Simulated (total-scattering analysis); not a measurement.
# Aqueous CoCl₂ at different concentrations

Here are three simulated samples of aqueous CoCl₂ at 300 K that differ in molality. The method: classical molecular dynamics, divalent ions of Li, Roberts, Chakravorty and Merz (J. Chem. Theory Comput. 9, 2733 (2013)); Joung-Cheatham ions (J. Phys. Chem. B 112, 9020 (2008)); SPC/E water (Berendsen, Grigera and Straatsma, J. Phys. Chem. 91, 6269 (1987)). Each curve is an average over some 12 ps.

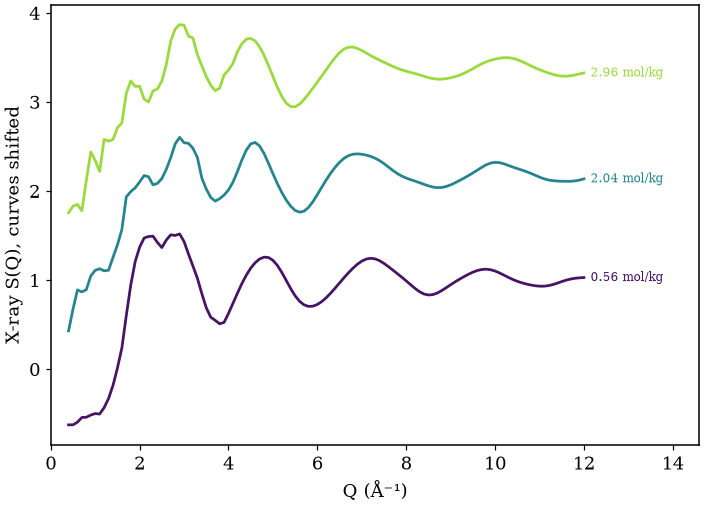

```
molality (mol/kg)  density (g/cm³)  highest peak of S(Q) (Å⁻¹)  S there
             0.56             1.07                        2.88     1.52
             2.04             1.20                        2.88     1.43
             2.96             1.29                        2.95     1.52
```

The density rises by 21 % from 0.56 mol/kg to 2.96 mol/kg. S(Q) may fall below zero in this (Faber–Ziman) form, because a smooth part from the difference between the atoms, ⟨f²⟩ − ⟨f⟩², is taken off first.

Wall times in the study that this comes from, which may hold more runs than are used here (LAMMPS, dynamics of 21800 steps in all), all on 1 thread of Arm Neoverse V1, shared host:

| formula | atoms | wall time |
| --- | --- | --- |
| CoH200Cl2O100 | 909 | 88 s |
| Co11H600Cl22O300 | 933 | 88 s |
| Co4H150Cl8O75 | 948 | 88 s |
